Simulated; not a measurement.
# MoS₂: electron bands

MoS₂ (space group P6₃/mmc, No. 194); a = 3.149 Å and c = 12.091 Å. These bands were calculated with the PBE functional (a plane-wave cutoff of 420 eV and 12 × 12 × 2 k-points). Dots are the computed points. Zero is the top of the valence band.

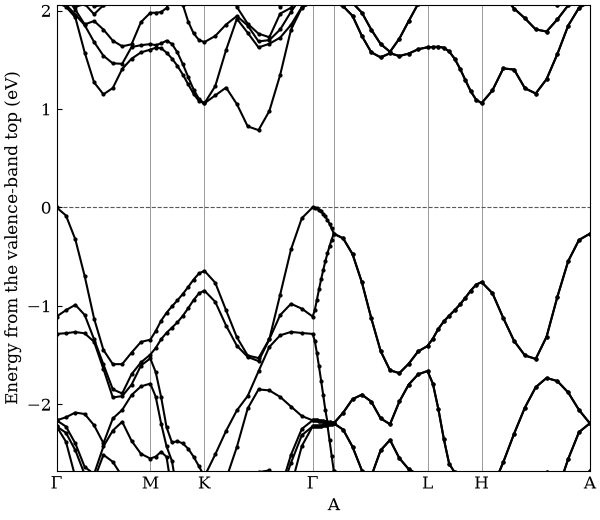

On the lines shown, the highest filled state is at Γ, the lowest empty one between K and Γ (about 50 % of the way from K). That makes an indirect gap of 0.79 eV. Vertical transitions start at 1.70 eV, at K. Gaps from PBE tend to fall short of measured ones, often by a third or more. The run leaves out spin–orbit coupling, which splits some of these bands by up to a few tenths of an eV.

Measured cost: 6.2 s on 1 × NVIDIA H100 80GB HBM3 (shared by up to 3 runs) with 3 threads of AMD EPYC 7R13 (Zen 3), shared host (SCF and bands, PBE, MoS2, 6 atoms, k-mesh 12×12×2, cutoff 420 eV).
